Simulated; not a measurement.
# K2Be2Pt: a trial structure relaxed

Aim: relax a trial structure of K2Be2Pt and see where it ends.

Method: DFT PBE, scalar-relativistic, plane waves, PAW.

1 further run of the same task is left out (it didn't finish).

**1. Starting point**

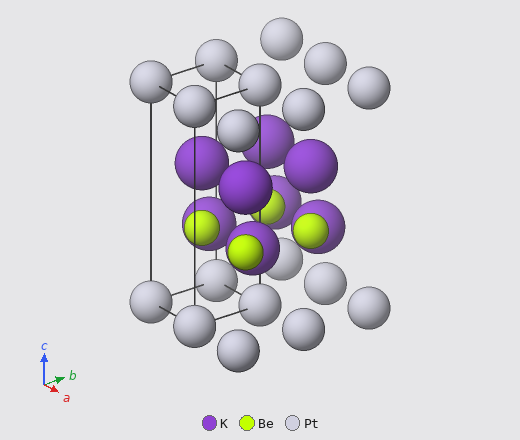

The starting structure, seen slightly off an axis (potassium purple, beryllium green, platinum light grey). 2×2×1 cells are drawn. Atoms on the faces are drawn again on the opposite ones.

Coordinates:

```cif
data_structure
_symmetry_space_group_name_H-M 'P-3m1'
_symmetry_Int_Tables_number 164
_cell_length_a 3.8611
_cell_length_b 3.8611
_cell_length_c 7.9858
_cell_angle_alpha 90.000
_cell_angle_beta 90.000
_cell_angle_gamma 120.000
_cell_volume 103.10
loop_
_atom_site_label
_atom_site_type_symbol
_atom_site_symmetry_multiplicity
_atom_site_Wyckoff_symbol
_atom_site_fract_x
_atom_site_fract_y
_atom_site_fract_z
_atom_site_occupancy
K1 K 2 d 0.66667 0.33333 0.67272 1
Be1 Be 2 d 0.66667 0.33333 0.37835 1
Pt1 Pt 1 a 0.00000 0.00000 0.00000 1
```

The cell is invented: species swapped into a database cell of Yb2SeO2 (P-3m1, No. 164), with K on the Yb sites, Pt on the Se sites and Be on the O sites. Lengths come from tabulated atomic sizes and are only a guess.

**2. Probe: one point on a coarse mesh**

input.yaml

```yaml
crystal:
  lattice:
    - [3.86107311, 0.0, 0.0]
    - [-1.93053656, 3.3437874, 0.0]
    - [0.0, 0.0, 7.98581548]
  atoms:
    - { symbol: K, position: [0.66666667, 0.33333333, 0.672719] }
    - { symbol: K, position: [0.33333333, 0.66666667, 0.327281] }
    - { symbol: Be, position: [0.66666667, 0.33333333, 0.37834999] }
    - { symbol: Be, position: [0.33333333, 0.66666667, 0.62165001] }
    - { symbol: Pt, position: [0.0, 0.0, 0.0] }
basis:
  ecutwfc: 420
kpoints:
  mp_grid: { grid: [6, 6, 2] }
hamiltonian:
  xc: pbe
scf:
  occupations: { method: gaussian, width: 0.1 }
  lower_state_search: "off"
output:
  forces: true
  stress: true
  eigenvalues: true
```

On the command line:

```console
$ dft run input.yaml --threads 1 --pin off --max-ram 2560MiB --backend cpu --events-out ev --progress --plain --runs-dir out
```

What it wrote, cut to the lines that bear on the results:

```text
[...]
SCF converged after 9 iterations
Free energy (F): -15769.226081 eV
[...]
E sigma→0 (E₀):  -15769.219538 eV
Entropy (-TS):   -0.013086 eV (-2.617 meV/atom)
Fermi energy:    7.188871 eV
[...]
--- Forces (eV/Å), atoms counted from 1 ---
  atom   1  K      0.00000000    -0.00000000     5.75027779
  atom   2  K     -0.00000000     0.00000000    -5.75027779
  atom   3  Be    -0.00000000     0.00000000    -0.34488857
  atom   4  Be     0.00000000     0.00000000     0.34488857
  atom   5  Pt     0.00000000     0.00000000     0.00000000
[...]
--- Stress (GPa, compression-positive) ---
       23.888882       0.000000       0.000000
        0.000000      23.888882       0.000000
        0.000000       0.000000      15.538822
  P = ⅓ Tr σ = 21.1055 GPa (211.055 kbar)
--- Band table (eV; the first three rows and the last of 14) ---
  k-point 0: bands = ["-89.2824", "-43.5500", "-43.5390", "-43.5390", "-23.4305", "-23.3304", "-7.4005", "-7.1160", "-7.1160", "-6.9665", "-6.9665", "-6.6774", "2.6983", "4.8383", "4.9858", "6.0841", "6.0841", "6.1134", "6.3033", "6.3033", "8.5315", "8.5315", "8.6647", "8.6647", "8.7710"]
[...]
```

It took 2 s on 1 thread of Arm Neoverse V2, shared host; peak memory 0.34 GiB.

Read-out: pressure 21.1 GPa, largest force 5.75 eV/Å, gap on this mesh none (metal). A guess like this is first relaxed loosely on the coarse mesh.

**3. A loose first relaxation**

input.yaml: that of step 2 with these lines changed.

```diff
@@ -24 +24,6 @@
   eigenvalues: true
+relax:
+  adjacent_minimum: "off"
+  f_tol: 0.04
+  max_steps: 70
+  cell: { stress_tol: 0.4 }
```

On the command line:

```console
$ dft run input.yaml --threads 1 --pin off --max-ram 2560MiB --backend cpu --events-out ev --progress --plain --runs-dir out
```

What it wrote:

```text
Warning: RAYON_NUM_THREADS=1 ignored (pool sized by the plan → 1); use --threads N
Engine: dft, aarch64-unknown-linux-gnu
Pseudopotentials: kind: paw
Pseudopotential: K, paw, valence charge 9, recommended cutoff 420 eV (normal), K.paw
Pseudopotential: Be, paw, valence charge 2, recommended cutoff 420 eV (normal), Be.paw
Pseudopotential: Pt, paw, valence charge 18, recommended cutoff 420 eV (normal), Pt.paw
Functional definition: PBE
  parameter kappa = 0.804
  parameter beta = 0.06672455060314922
  exchange = pbe_x(kappa = kappa, mu = beta*pi^2/3)
  correlation = pbe_c(beta = beta)
Crystal: 5 atoms, lattice volume = 103.102 Å³
Basis set: ecut = 420 eV, 2043 PW (Γ), exchange–correlation on 54×54×108 points (8 copies of the dense FFT grid, shifted against one another)
Bands: 25, of which v1, the nominal top of the filled ones, is band 20 counted from 1 (19 counted from 0)
Symmetry: 12 space group operations
Space group: P-3m1 (ITA 164), of the structure as read, at distance tolerance 4.7e-5 Å
k-points: 14 of 72
Non-local potential: K, projectors of the file, l = 0: 3, l = 1: 2, l = 2: 2
Non-local potential: Be, projectors of the file, l = 0: 2, l = 1: 2, l = 2: 1
Non-local potential: Pt, projectors of the file, l = 0: 3, l = 1: 2, l = 2: 2, l = 3: 1
PAW form: soft (Blöchl's): semilocal exchange-correlation on the pseudo side does not see the compensation charge
PAW one-centre angular grid: K, 110 points (default); XC on 64 Gauss nodes
PAW one-centre angular grid: Be, 110 points (default); XC on 64 Gauss nodes
PAW one-centre angular grid: Pt, 590 points (default); XC on 64 Gauss nodes
Initial density: superposition of atomic densities (neutral atoms: chi_scale 0, normalization atom), corrected by the library's trained network
Initial wavefunctions: pseudopotential atomic-orbital guess
Functional: x = pbe(κ = 0.804, μ = 0.2195149727645171), c = pbe(β = 0.06672455060314922)
SCF iter   1: F=—  HF=-15769.539983 eV  |F-HF|=—  |Δ(HF+E_count)|=         —  Δρ=3.26e-2  dr2=5.44e0  ethr=1.77e-3  ⟨swp⟩=7.1  Hψ=1720  notcnv=0
preconditioner: auto → Resta (q_TF=auto, 2.330 Å⁻¹)  ε∞=6.4  [insulator: Δε(μ)=0.130 eV  Ē_g=8.304 eV  σ=0.100 eV  W_gap=0.52  n_scr=22 (ndim 8)  ℏωp=19.4 eV  f_vac=0.000  D(μ)=4.01/eV (n_scr^D=36)  ε∞_Penn≈6.4]
SCF iter   2: F=—  HF=-15769.292707 eV  |F-HF|=—  |Δ(HF+E_count)|=   2.47e-1  Δρ=1.33e-2  dr2=7.49e-1  ethr=1.77e-3  ⟨swp⟩=1.8  Hψ=483  notcnv=0  defer=4
SCF iter   3: F=—  HF=-15769.237476 eV  |F-HF|=—  |Δ(HF+E_count)|=   5.52e-2  Δρ=5.42e-3  dr2=1.29e-1  ethr=1.77e-3  ⟨swp⟩=1.0  Hψ=345  notcnv=0  defer=4
SCF iter   4: F=—  HF=-15769.227007 eV  |F-HF|=—  |Δ(HF+E_count)|=   1.05e-2  Δρ=2.13e-3  dr2=9.82e-3  ethr=3.23e-4  ⟨swp⟩=1.0  Hψ=412  notcnv=0  defer=5
SCF iter   5: F=—  HF=-15769.226116 eV  |F-HF|=—  |Δ(HF+E_count)|=   8.92e-4  Δρ=2.84e-4  dr2=2.74e-4  ethr=2.45e-5  ⟨swp⟩=1.1  Hψ=396  notcnv=0  defer=4
SCF iter   6: F=—  HF=-15769.226114 eV  |F-HF|=—  |Δ(HF+E_count)|=   2.09e-6  Δρ=1.05e-4  dr2=1.73e-5  ethr=6.84e-7  ⟨swp⟩=1.4  Hψ=352  notcnv=0  defer=4
SCF iter   7: F=—  HF=-15769.226081 eV  |F-HF|=—  |Δ(HF+E_count)|=   3.27e-5  Δρ=2.01e-5  dr2=7.15e-7  ethr=4.32e-8  ⟨swp⟩=2.0  Hψ=560  notcnv=0  defer=4
SCF iter   8: F=—  HF=-15769.226081 eV  |F-HF|=—  |Δ(HF+E_count)|=   4.88e-8  Δρ=7.31e-6  dr2=1.70e-7  ethr=2.50e-10  ⟨swp⟩=6.3  Hψ=1318  notcnv=0
SCF iter   9: F=-15769.226081 eV  HF=-15769.226081 eV  |F-HF|=1.48e-9  |Δ(HF+E_count)|=   9.45e-9  Δρ=1.18e-6  dr2=2.49e-9  ethr=2.50e-10  ⟨swp⟩=3.1  Hψ=958  notcnv=0
SCF 1 converged in 9 iterations: F = -15769.226081 eV  dr2 = 2.49e-9
relax step   1: F+E_penalty+E_count = -15769.22608079 eV  Δ(F+E_penalty+E_count) = +0.000e0 eV  max|allowed force component| = 5.750e0 eV/Å  Δτ_max = 0.0000 Å  P = +21.106 GPa  Ω = 103.102 Å³  (9 SCF iters, dr2 threshold 1.00e-7 eV, accepted)
[... from here on, the SCF cycles and remarks between the steps are left out ...]
relax step   2: F+E_penalty+E_count = -15771.91173821 eV  Δ(F+E_penalty+E_count) = -2.686e0 eV  max|allowed force component| = 4.193e0 eV/Å  Δτ_max = 0.1950 Å  P = +14.210 GPa  Ω = 109.488 Å³  energy of the carried Pulay correction = -6.172e-4 eV  (10 SCF iters, dr2 threshold 5.00e-7 eV, accepted)
relax step   3: F+E_penalty+E_count = -15774.04491156 eV  Δ(F+E_penalty+E_count) = -2.133e0 eV  max|allowed force component| = 3.227e0 eV/Å  Δτ_max = 0.1950 Å  P = +9.305 GPa  Ω = 114.925 Å³  energy of the carried Pulay correction = -1.114e-3 eV  (10 SCF iters, dr2 threshold 5.00e-7 eV, accepted)
relax step   4: F+E_penalty+E_count = -15775.85507688 eV  Δ(F+E_penalty+E_count) = -1.810e0 eV  max|allowed force component| = 2.226e0 eV/Å  Δτ_max = 0.1930 Å  P = +5.649 GPa  Ω = 119.617 Å³  energy of the carried Pulay correction = -1.524e-3 eV  (12 SCF iters, dr2 threshold 5.00e-7 eV, accepted)
relax step   5: F+E_penalty+E_count = -15777.39155713 eV  Δ(F+E_penalty+E_count) = -1.536e0 eV  max|allowed force component| = 1.764e0 eV/Å  Δτ_max = 0.1928 Å  P = +3.120 GPa  Ω = 123.850 Å³  energy of the carried Pulay correction = -1.879e-3 eV  (11 SCF iters, dr2 threshold 5.00e-7 eV, accepted)
relax step   6: F+E_penalty+E_count = -15778.31535728 eV  Δ(F+E_penalty+E_count) = -9.238e-1 eV  max|allowed force component| = 1.189e0 eV/Å  Δτ_max = 0.1946 Å  P = +2.115 GPa  Ω = 127.692 Å³  energy of the carried Pulay correction = -2.190e-3 eV  (12 SCF iters, dr2 threshold 5.00e-7 eV, accepted)
relax step   7: F+E_penalty+E_count = -15778.85734678 eV  Δ(F+E_penalty+E_count) = -5.420e-1 eV  max|allowed force component| = 3.698e-1 eV/Å  Δτ_max = 0.1966 Å  P = +1.225 GPa  Ω = 133.641 Å³  energy of the carried Pulay correction = -2.652e-3 eV  (11 SCF iters, dr2 threshold 5.00e-7 eV, accepted)
relax step   8: F+E_penalty+E_count = -15779.08376172 eV  Δ(F+E_penalty+E_count) = -2.264e-1 eV  max|allowed force component| = 1.941e-1 eV/Å  Δτ_max = 0.0617 Å  P = +0.983 GPa  Ω = 134.203 Å³  energy of the carried Pulay correction = -2.695e-3 eV  (7 SCF iters, dr2 threshold 5.00e-7 eV, accepted)
relax step   9: F+E_penalty+E_count = -15779.25361980 eV  Δ(F+E_penalty+E_count) = -1.699e-1 eV  max|allowed force component| = 1.278e-1 eV/Å  Δτ_max = 0.0411 Å  P = -0.129 GPa  Ω = 136.156 Å³  energy of the carried Pulay correction = -2.841e-3 eV  (11 SCF iters, dr2 threshold 5.00e-7 eV, accepted)
relax step  10: F+E_penalty+E_count = -15779.39922991 eV  Δ(F+E_penalty+E_count) = -1.456e-1 eV  max|allowed force component| = 1.388e-1 eV/Å  Δτ_max = 0.0280 Å  P = -0.989 GPa  Ω = 133.156 Å³  energy of the carried Pulay correction = -2.616e-3 eV  (10 SCF iters, dr2 threshold 5.00e-7 eV, accepted)
relax step  11: F+E_penalty+E_count = -15779.52431549 eV  Δ(F+E_penalty+E_count) = -1.251e-1 eV  max|allowed force component| = 1.773e-1 eV/Å  Δτ_max = 0.0553 Å  P = -0.997 GPa  Ω = 123.974 Å³  energy of the carried Pulay correction = -1.889e-3 eV  (11 SCF iters, dr2 threshold 5.00e-7 eV, accepted)
relax step  12: F+E_penalty+E_count = -15779.55881526 eV  Δ(F+E_penalty+E_count) = -3.450e-2 eV  max|allowed force component| = 2.263e-1 eV/Å  Δτ_max = 0.0785 Å  P = -0.307 GPa  Ω = 113.641 Å³  energy of the carried Pulay correction = -9.991e-4 eV  (13 SCF iters, dr2 threshold 5.00e-7 eV, accepted)
relax step  13: F+E_penalty+E_count = -15779.58651617 eV  Δ(F+E_penalty+E_count) = -2.770e-2 eV  max|allowed force component| = 7.794e-2 eV/Å  Δτ_max = 0.0371 Å  P = +0.921 GPa  Ω = 113.063 Å³  energy of the carried Pulay correction = -9.469e-4 eV  (8 SCF iters, dr2 threshold 5.00e-7 eV, accepted)
relax step  14: F+E_penalty+E_count = -15779.59606027 eV  Δ(F+E_penalty+E_count) = -9.544e-3 eV  max|allowed force component| = 2.804e-2 eV/Å  Δτ_max = 0.0164 Å  P = -0.132 GPa  Ω = 115.197 Å³  energy of the carried Pulay correction = -1.139e-3 eV  (10 SCF iters, dr2 threshold 5.00e-7 eV, accepted)
relax step  15: F+E_penalty+E_count = -15779.76279343 eV  Δ(F+E_penalty+E_count) = -1.667e-1 eV  max|allowed force component| = 2.992e-2 eV/Å  Δτ_max = 0.0000 Å  P = +1.655 GPa  Ω = 115.197 Å³  stress off target by 4.82e0 GPa  SCF on the basis re-selected at this cell (its energy is not comparable with the rows above)  (8 SCF iters)
relax step  16: F+E_penalty+E_count = -15779.83699144 eV  Δ(F+E_penalty+E_count) = -7.420e-2 eV  max|allowed force component| = 2.622e-2 eV/Å  Δτ_max = 0.0045 Å  P = +0.869 GPa  Ω = 116.920 Å³  energy of the carried Pulay correction = -1.390e-4 eV  (7 SCF iters, dr2 threshold 5.00e-7 eV, accepted)
relax step  17: F+E_penalty+E_count = -15779.85865578 eV  Δ(F+E_penalty+E_count) = -2.166e-2 eV  max|allowed force component| = 2.324e-2 eV/Å  Δτ_max = 0.0207 Å  P = -0.278 GPa  Ω = 121.091 Å³  energy of the carried Pulay correction = -5.840e-4 eV  (11 SCF iters, dr2 threshold 5.00e-7 eV, accepted)
relax step  18: F+E_penalty+E_count = -15779.86126621 eV  Δ(F+E_penalty+E_count) = -2.610e-3 eV  max|allowed force component| = 5.125e-3 eV/Å  Δτ_max = 0.0070 Å  P = -0.047 GPa  Ω = 119.777 Å³  energy of the carried Pulay correction = -4.271e-4 eV  (10 SCF iters, dr2 threshold 5.00e-7 eV, accepted)
relax step  19: F+E_penalty+E_count = -15779.86172704 eV  Δ(F+E_penalty+E_count) = -4.608e-4 eV  max|allowed force component| = 5.378e-3 eV/Å  Δτ_max = 0.0000 Å  P = -0.049 GPa  Ω = 119.777 Å³  stress off target by 6.85e-2 GPa  SCF on the basis re-selected at this cell (its energy is not comparable with the rows above)  (6 SCF iters)
basis re-selected at this cell: Δ(F+E_penalty+E_count) = -4.608e-4 eV, ΔP = -0.002 GPa vs the last step (what re-selecting the basis moved, of the pressure what is left beyond the Pulay correction that the steps carried, after the strain that the cell walked since its last selection, with what the two solves' SCF thresholds leave and, on support functions, any second-order correction that the steps lacked; it is no measure of the basis error at this ecutwfc). The dense FFT grid was sized anew with the basis: this SCF ran on 24×24×75 points, the steps before it on 24×24×72, so part of this shift can come from that change (see relax.cell in the input reference). This SCF's stress stands 6.85e-2 GPa from its target on what of the cell is left free (relax.cell.stress_tol is 4.00e-1 GPa) and its largest allowed force component is 5.38e-3 eV/Å (relax.f_tol is 4.00e-2 eV/Å): within both
SCF converged after 6 iterations
Free energy (F): -15779.861727 eV
Harris-Foulkes:  -15779.861727 eV  (|F-HF|=4.18e-11)
Internal energy: -15779.835462 eV  (E = F + TS)
E sigma→0 (E₀):  -15779.848595 eV
Entropy (-TS):   -0.026265 eV (-5.253 meV/atom)
Fermi energy:    6.437180 eV
--- Per-component energies (eV) ---
  E_band       = -582.084958
  E_kinetic    = 1180.918243
  E_local      = -6074.260316  (includes V_loc(G=0)·N_el)
  E_nonlocal   = 239.670556
  E_hartree    = 2544.916827
  E_xc         = -565.867999
  E_vxc        = -666.370569  (∫ρ·V_xc dr)
  E_paw        = -11138.447325  (= ΣΔE_a)
  E_vpaw       = -351.876451  (= ΣTr[D̂ρ^β])
  E_aug_tail   = 0.000190  (compensation charges beyond the density's cutoff)
  E_ewald      = -1966.765640
  E_smearing   = -0.026265  (= −TS)
  E_closure    = 0.000000  (closes the sum)
  Σ components = -15779.861727   (vs F -15779.861727, Δ=0.00e0)
--- Forces (eV/Å), atoms counted from 1 ---
  atom   1  K     -0.00000000     0.00000000     0.00537754
  atom   2  K      0.00000000    -0.00000000    -0.00537754
  atom   3  Be     0.00000000    -0.00000000     0.00083809
  atom   4  Be    -0.00000000     0.00000000    -0.00083809
  atom   5  Pt     0.00000000     0.00000000     0.00000000
  max |Σ_I F_I| component: 3.47e-18 eV/Å
--- Stress (GPa, compression-positive) ---
       -0.039335       0.000000      -0.000000
        0.000000      -0.039335       0.000000
       -0.000000       0.000000      -0.068550
  P = ⅓ Tr σ = -0.0491 GPa (-0.491 kbar)
--- Band table (eV; the first three rows and the last of 14) ---
  k-point 0: bands = ["-90.6258", "-44.8804", "-44.8796", "-44.8796", "-24.9205", "-24.9190", "-8.3675", "-8.3215", "-8.1702", "-8.1702", "-8.1677", "-8.1677", "0.3696", "2.0884", "4.0541", "4.0892", "4.6258", "4.6258", "5.0730", "5.0730", "6.8516", "7.9633", "9.5365", "9.5365", "10.7934"]
  k-point 1: bands = ["-90.6258", "-44.8804", "-44.8796", "-44.8796", "-24.9205", "-24.9190", "-8.3638", "-8.3253", "-8.1702", "-8.1702", "-8.1677", "-8.1677", "0.3979", "1.9748", "3.8622", "4.6258", "4.6258", "4.7308", "5.0731", "5.0731", "5.9681", "8.9357", "9.5326", "9.5326", "10.1802"]
  k-point 2: bands = ["-90.6257", "-44.8842", "-44.8808", "-44.8799", "-24.8971", "-24.8960", "-8.3585", "-8.3532", "-8.3226", "-8.2912", "-8.2092", "-8.2068", "0.7224", "2.5862", "4.2133", "4.3615", "4.5147", "4.8637", "4.9462", "5.0302", "7.4102", "8.0781", "8.2791", "8.8121", "10.9066"]
  k-point 13: bands = ["-90.6254", "-44.8925", "-44.8925", "-44.8782", "-24.8143", "-24.8143", "-8.6655", "-8.6534", "-8.6528", "-8.6528", "-8.1813", "-8.1813", "4.1942", "4.1942", "4.4181", "4.4181", "4.4193", "4.6262", "4.6262", "4.6646", "7.0662", "7.9771", "7.9771", "9.4147", "9.5548"]
--- Relaxed structure (17 steps of the walk, 17 accepted, 2 SCFs on fresh bases) ---
  F+E_penalty+E_count = -15779.86172704 eV   max|allowed force component| = 5.378e-3 eV/Å   (the final SCF, on the basis selected at the relaxed cell)
  cell:  # Å, volume = 119.7770 Å³
    - [3.5368886607187635, 2.6443731157484677e-9, 7.437039754529304e-17]
    - [-1.768444332649476, 3.0630354292173836, -3.718519882080048e-17]
    - [1.5381948359263332e-16, 3.7719762197322236e-32, 11.05604914337189]
  atoms:
    - { symbol: K, position: [0.6666666666666666, 0.33333333333333337, 0.7790885918829458] }
    - { symbol: K, position: [0.33333333333333326, 0.6666666666666667, 0.2209114081170545] }
    - { symbol: Be, position: [0.6666666666666666, 0.33333333333333337, 0.47972257803293616] }
    - { symbol: Be, position: [0.3333333333333333, 0.6666666666666667, 0.5202774219670643] }
    - { symbol: Pt, position: [4.231398736383585e-34, -7.199657950702072e-36, -2.02087681312751e-18] }
```

It took 43 s on 1 thread of Arm Neoverse V2, shared host; peak memory 0.37 GiB.

Relaxation path:

| step | energy from step 1 (eV/cell) | largest force component (eV/Å) | pressure (GPa) | volume (Å³) |
| --- | --- | --- | --- | --- |
| 1 | 0.0000 | 5.7503 | 21.11 | 103.10 |
| 2 | -2.6857 | 4.1929 | 14.21 | 109.49 |
| 3 | -4.8188 | 3.2271 | 9.30 | 114.93 |
| 4 | -6.6290 | 2.2265 | 5.65 | 119.62 |
| 5 | -8.1655 | 1.7636 | 3.12 | 123.85 |
| 6 | -9.0893 | 1.1891 | 2.12 | 127.69 |
| 7 | -9.6313 | 0.3698 | 1.22 | 133.64 |
| 8 | -9.8577 | 0.1941 | 0.98 | 134.20 |
| 9 | -10.0275 | 0.1278 | -0.13 | 136.16 |
| 10 | -10.1731 | 0.1388 | -0.99 | 133.16 |
| 11 | -10.2982 | 0.1773 | -1.00 | 123.97 |
| 12 | -10.3327 | 0.2263 | -0.31 | 113.64 |
| 13 | -10.3604 | 0.0779 | 0.92 | 113.06 |
| 14 | -10.3700 | 0.0280 | -0.13 | 115.20 |
| 15 | -10.5367 | 0.0299 | 1.66 | 115.20 |
| 16 | -10.6109 | 0.0262 | 0.87 | 116.92 |
| 17 | -10.6326 | 0.0232 | -0.28 | 121.09 |
| 18 | -10.6352 | 0.0051 | -0.05 | 119.78 |
| 19 | -10.6356 | 0.0054 | -0.05 | 119.78 |

Step 1 is the start. Steps 15, 19 each repeat the geometry before them on a plane-wave basis chosen anew, so the energy can jump there without any move.

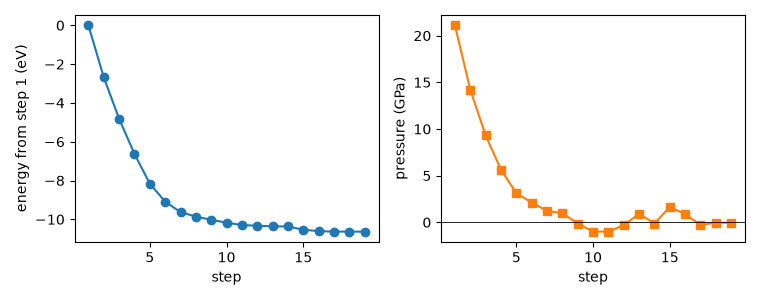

Energy and pressure along the relaxation.

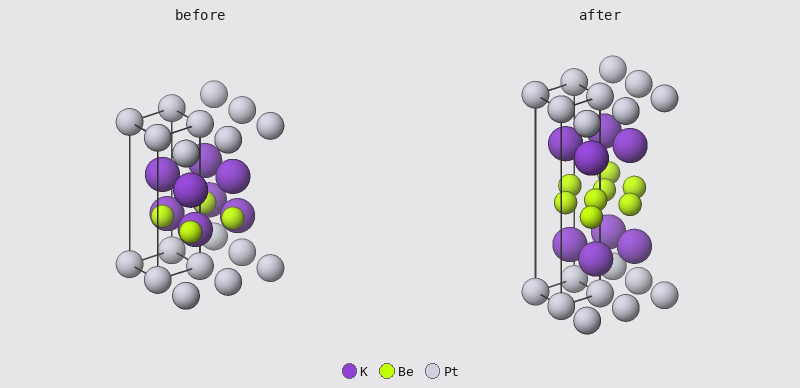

The structure before (left) and after (right) the relaxation, drawn at the same scale.

|  | before | after | change |
| --- | --- | --- | --- |
| a (Å) | 3.861 | 3.537 | -8.4 % |
| b (Å) | 3.861 | 3.537 | -8.4 % |
| c (Å) | 7.986 | 11.056 | +38.4 % |
| volume (Å³/atom) | 20.62 | 23.96 | +16.2 % |
| shortest distance (Å) | 2.266 | 2.091 | -7.7 % |
| space group (0.01 Å) | P-3m1 | P-3m1 | same |

Forces and stress were held to the start's 12 operations: a distortion of lower symmetry was not tested.

[end of part 1 of 2]
